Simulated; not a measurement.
# Mode Grüneisen parameters of NaF

Villiaumite (NaF, space group Fm3̄m, No. 225), with a = 4.629 Å. Phonons computed with PBEsol by linear response on a 4 × 4 × 4 mesh of wavevectors (a plane-wave cutoff of 420 eV and 8 × 8 × 8 k-points).

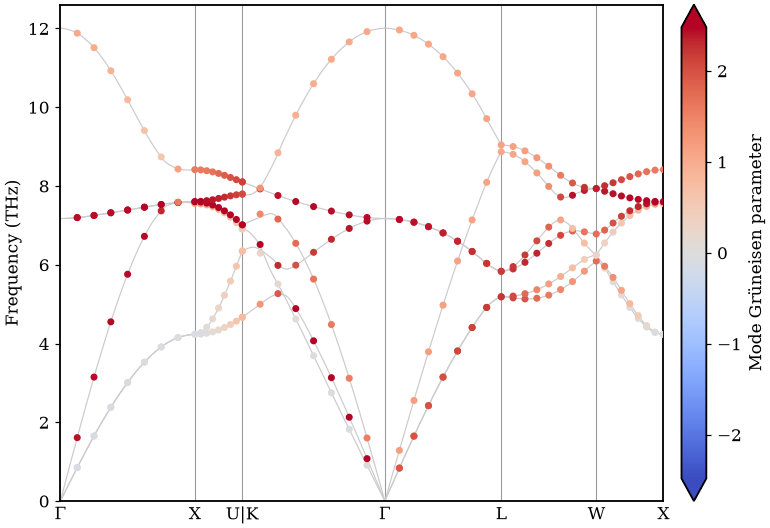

The Grüneisen parameter of a mode, −d ln ω / d ln V, tells how its frequency responds to a change of volume; here it comes from phonons at 98.5 and 101.5 % of the volume. Apart from Γ itself it runs on this path from −0.08 (between Γ and X, about 13 % of the way from Γ, 0.85 THz) to 2.64 (between Γ and K, about 38 % of the way from Γ, 3.13 THz). 9 % of the points are negative: these modes stiffen as the crystal expands, and where they dominate, at low temperature, they can make it contract on heating.

Cost of the run (DFPT phonons, PBEsol, NaF, 2 atoms, k-mesh 8×8×8, cutoff 420 eV, q-mesh 4×4×4): 32 s of wall time on 4 threads of Arm Neoverse V2, shared host.
